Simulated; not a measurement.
# Au: single-point calculation

The run: single-point calculation of Au (P2₁/m, 2 atoms in the cell). Method and program: DFT PBEsol, scalar-relativistic, plane waves, PAW, no spin polarisation.

The structure derives from an entry of the Crystallography Open Database. Figures and captions count atoms from 1; the log counts them from 0 in places.

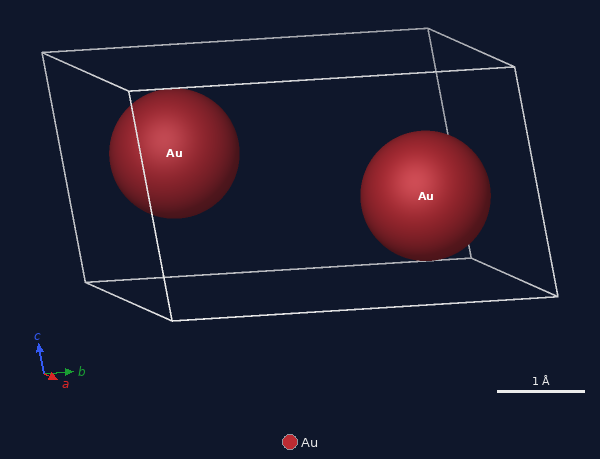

Figure 1. The input geometry (spheres-only view of the cell of the calculation, set on other vectors, seen slightly off an axis).

Input file
```yaml
crystal:
  lattice:
    - [2.8651904506, 0.0, 0.0]
    - [-1.4325952253, 2.4813277169, 0.0]
    - [0.0, 0.0, 4.7905767359]
  atoms:
    - { symbol: Au, position: [0.198290296, 0.5678083021, 0.75] }
    - { symbol: Au, position: [0.801709704, 0.4321916979, 0.25] }
basis:
  ecutwfc: 420
kpoints:
  mp_grid: { grid: [18, 18, 10] }
hamiltonian:
  xc: pbesol
scf:
  occupations: { method: gaussian, width: 0.15 }
output:
  forces: true
  stress: true
  eigenvalues: true
  write_density: true
  write_potential: true
  elf: true
  volumetric_format: npy
```

Command:
```bash
dft run input.yaml --threads 1 --pin off --max-ram 2048MiB --backend cpu --events-out ev --progress --plain --runs-dir out
```

The program's output
```
Engine: dft, aarch64-unknown-linux-gnu
Pseudopotentials: kind: paw
Pseudopotential: Au, paw, valence charge 19, recommended cutoff 420 eV (normal), Au.paw
Functional definition: PBEsol
  exchange = pbesol_x
  correlation = pbesol_c
Crystal: 2 atoms, lattice volume = 34.058 Å³
Basis set: ecut = 420 eV, 677 PW (Γ), exchange–correlation on 40×40×72 points (8 copies of the dense FFT grid, shifted against one another)
Bands: 23, of which v1, the nominal top of the filled ones, is band 19 counted from 1 (18 counted from 0)
Symmetry: 4 space group operations
Space group: P21/m (ITA 11), of the structure as read, at distance tolerance 3.2e-5 Å
k-points: 984 of 3240
Non-local potential: Au, projectors of the file, l = 0: 3, l = 1: 2, l = 2: 2, l = 3: 1
PAW form: soft (Blöchl's): semilocal exchange-correlation on the pseudo side does not see the compensation charge
PAW frozen core: Au, regenerated for the run's functional, and the local potential with it (the file was generated under x = pbe(κ = 0.804, μ = 0.2195149727645171), c = pbe(β = 0.06672455060314922))
PAW one-centre angular grid: Au, 590 points (default); XC on 64 Gauss nodes
Initial density: superposition of atomic densities (neutral atoms: chi_scale 0, normalization atom), corrected by the library's trained network
Initial wavefunctions: pseudopotential atomic-orbital guess
Functional: x = pbesol(κ = 0.804, μ = 0.12345679012345678), c = pbesol(β = 0.046)
SCF iter   1: F=—  HF=-26013.926933 eV  |F-HF|=—  |Δ(HF+E_count)|=         —  Δρ=7.14e-3  dr2=1.57e-2  ethr=1.77e-3  ⟨swp⟩=4.4  Hψ=83440  notcnv=0
preconditioner: auto → Kerker (q_TF=auto, 2.779 Å⁻¹)  [metal: Δε(μ)=0.004 eV  Ē_g=11.046 eV  σ=0.150 eV  W_gap=0.01  n_scr=10 (ndim 8)  ℏωp=29.8 eV  f_vac=0.000  D(μ)=0.80/eV (n_scr^D=2)]
SCF iter   2: F=—  HF=-26013.924097 eV  |F-HF|=—  |Δ(HF+E_count)|=   2.84e-3  Δρ=3.13e-3  dr2=2.75e-3  ethr=4.14e-5  ⟨swp⟩=2.0  Hψ=41255  notcnv=0
SCF iter   3: F=—  HF=-26013.923339 eV  |F-HF|=—  |Δ(HF+E_count)|=   7.58e-4  Δρ=6.86e-4  dr2=8.11e-5  ethr=7.23e-6  ⟨swp⟩=2.0  Hψ=31286  notcnv=0
SCF iter   4: F=—  HF=-26013.923353 eV  |F-HF|=—  |Δ(HF+E_count)|=   1.39e-5  Δρ=1.20e-4  dr2=2.82e-6  ethr=2.13e-7  ⟨swp⟩=2.5  Hψ=38260  notcnv=0
SCF iter   5: F=—  HF=-26013.923354 eV  |F-HF|=—  |Δ(HF+E_count)|=   3.55e-7  Δρ=2.69e-5  dr2=2.62e-7  ethr=7.41e-9  ⟨swp⟩=2.4  Hψ=41489  notcnv=0
SCF iter   6: F=-26013.923354 eV  HF=-26013.923354 eV  |F-HF|=2.62e-10  |Δ(HF+E_count)|=   2.57e-8  Δρ=5.19e-6  dr2=6.72e-9  ethr=2.63e-10  ⟨swp⟩=7.9  Hψ=133769  notcnv=0
SCF 1 converged in 6 iterations: F = -26013.923354 eV  dr2 = 6.72e-9
  greatest PAW one-centre occupation: 1.001 electrons in one spin orbital (limit 2), on the Au atom at site 1 (counted from 0), in its partial waves of l = 0
SCF converged after 6 iterations
Free energy (F): -26013.923354 eV
Harris-Foulkes:  -26013.923354 eV  (|F-HF|=2.62e-10)
Internal energy: -26013.914369 eV  (E = F + TS)
E sigma→0 (E₀):  -26013.918861 eV
Entropy (-TS):   -0.008984 eV (-4.492 meV/atom)
Fermi energy:    20.432249 eV
--- Per-component energies (eV) ---
  E_band       = -422.237666
  E_kinetic    = 1211.005502
  E_local      = -3451.991942  (includes V_loc(G=0)·N_el)
  E_nonlocal   = 154.941336
  E_hartree    = 1470.593601
  E_xc         = -453.844196
  E_vxc        = -550.121836  (∫ρ·V_xc dr)
  E_paw        = -19131.451675  (= ΣΔE_a)
  E_vpaw       = -727.259552  (= ΣTr[D̂ρ^β])
  E_aug_tail   = 0.002840  (compensation charges beyond the density's cutoff)
  E_ewald      = -5813.788792
  E_core_change = 0.618958  (= ΣΔE_core)
  E_smearing   = -0.008984  (= −TS)
  E_closure    = -0.000000  (closes the sum)
  Σ components = -26013.923354   (vs F -26013.923354, Δ=0.00e0)
--- Forces (eV/Å), atoms counted from 1 ---
  atom   1  Au     0.90609325     0.28838457     0.00000000
  atom   2  Au    -0.90609325    -0.28838457     0.00000000
  max |Σ_I F_I| component: 1.11e-16 eV/Å
--- Stress (GPa, compression-positive) ---
        1.187176       0.877291       0.000000
        0.877290      -1.611009       0.000000
        0.000000       0.000000      19.813531
  P = ⅓ Tr σ = 6.4632 GPa (64.632 kbar)
--- Band table (eV; the first three rows and the last of 984) ---
  k-point 0: bands = ["-85.0779", "-85.0563", "-36.6983", "-36.4126", "-36.3722", "-36.3597", "-36.3367", "-36.3351", "10.5285", "13.2344", "14.6332", "15.9030", "15.9827", "16.1514", "16.3433", "16.6200", "17.0261", "18.1083", "18.2394", "19.3181", "23.6715", "35.2396", "35.5523"]
  k-point 1: bands = ["-85.0773", "-85.0569", "-36.6907", "-36.4164", "-36.3721", "-36.3591", "-36.3411", "-36.3356", "10.6161", "13.2078", "14.6300", "15.9036", "15.9513", "16.1228", "16.3167", "16.6465", "17.0847", "18.1024", "18.2490", "18.8591", "24.3027", "35.2663", "35.5280"]
  k-point 2: bands = ["-85.0758", "-85.0584", "-36.6684", "-36.4298", "-36.3719", "-36.3574", "-36.3509", "-36.3373", "10.8723", "13.1254", "14.6265", "15.8829", "15.9064", "16.0454", "16.2511", "16.6291", "17.2343", "17.9976", "18.1280", "18.2581", "25.7178", "35.2078", "35.4615"]
  k-point 983: bands = ["-85.0582", "-85.0582", "-36.6044", "-36.6044", "-36.4700", "-36.4700", "-36.3913", "-36.3913", "13.4759", "13.4759", "14.1120", "14.1120", "16.7929", "16.7929", "18.3770", "18.3770", "18.6750", "18.6750", "21.3147", "21.3147", "24.1262", "24.1262", "32.1102"]
```

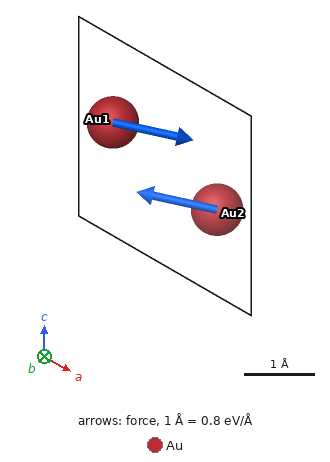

Figure 2. Forces on the atoms as blue arrows (ball-and-stick view of the cell of the calculation, set on other vectors, along the b axis; atoms are numbered from 1 in the order of the input). The largest act on Au1, Au2 (0.95 eV/Å). The geometry is not a stationary point of this energy.

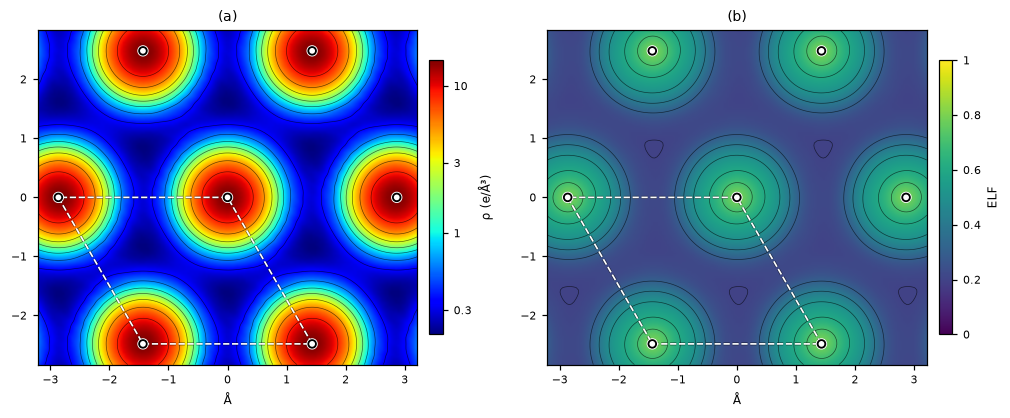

Figure 3. (a) valence electron density; (b) ELF on the (010) plane of the conventional cell. Circles mark the nuclei in the plane (Au). The plane passes through Au nuclei. Au–Au (2.87 Å): ρ at the midpoint is about 0.28 e/Å³; the ELF is about 0.20 at the midpoint (no shared electron pair). Away from the nuclei the density in this plane falls to 0.21 e/Å³ at its lowest. The strong features right at Au lie inside the PAW spheres (semicore, d or f shells) and say nothing about bonding. The fields are those of the smooth PAW valence density.

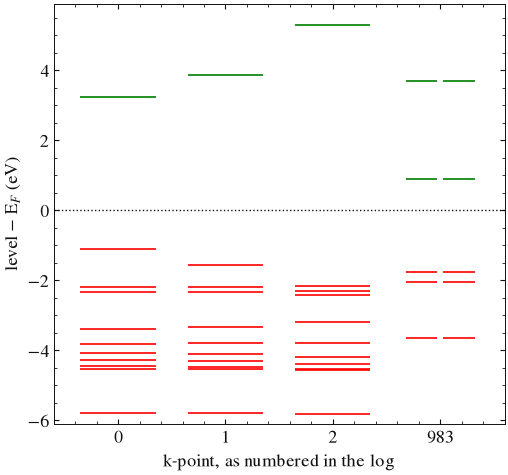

Figure 4. Kohn–Sham levels near the Fermi level (dotted) at the few k-points that the log prints; levels within 0.02 eV of each other stand side by side. The system is metallic on the full mesh.

Results in brief

```tsv
quantity	value
outcome	converged
space group (tolerance 0.01 Å)	P2₁/m (11)
electrons treated	38
free energy	−26013.9234 eV
Fermi energy	20.432 eV
gap on the k-point mesh	none (metallic)
pressure	6.46 GPa
largest force (length of the vector)	0.951 eV/Å
hardware	1 thread of Arm Neoverse V2, 24 GiB of memory available, shared host
wall time	36 s
peak memory	0.74 GiB
```

Spin–orbit coupling is left out, which matters for Au.
